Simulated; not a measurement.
# Bands of ZnO along high-symmetry lines

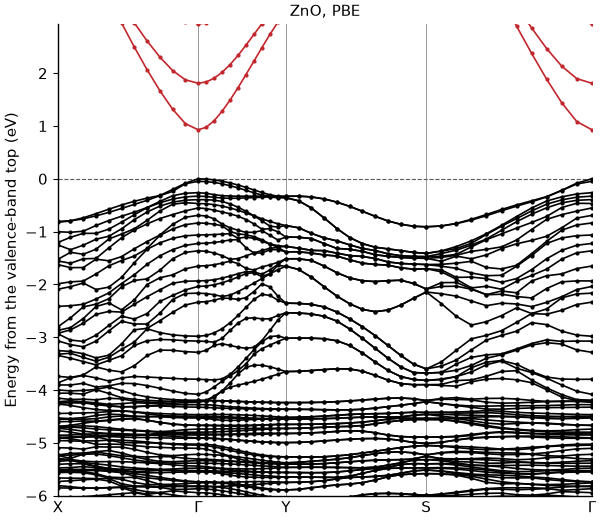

A slab with the composition ZnO, 9.4 Å thick; a = 3.288 Å and b = 5.267 Å in the plane. The plot shows bands taken from a PBE calculation by the program (a plane-wave cutoff of 420 eV and 8 × 6 × 1 k-points). Dots are the computed points. Zero is the top of the valence band.

Both band edges lie at Γ on this path. The smallest gap on the path, 0.93 eV, is a vertical one to within 0.01 eV. Gaps from PBE tend to fall short of measured ones, often by a third or more.

| point | highest filled (eV) | lowest empty (eV) | difference (eV) |
| --- | --- | --- | --- |
| X | −0.81 | 4.86 | 5.66 |
| Γ | 0.00 | 0.93 | 0.93 |
| Y | −0.33 | 3.14 | 3.48 |
| S | −0.91 | 5.06 | 5.97 |

Some of these levels lie outside the frame of the plot.

The run (SCF, fields at the nuclei and bands, PBE, ZnO, 16 atoms, k-mesh 8×6×1, cutoff 420 eV) took 86 s on 4 threads of Arm Neoverse V2, shared host.
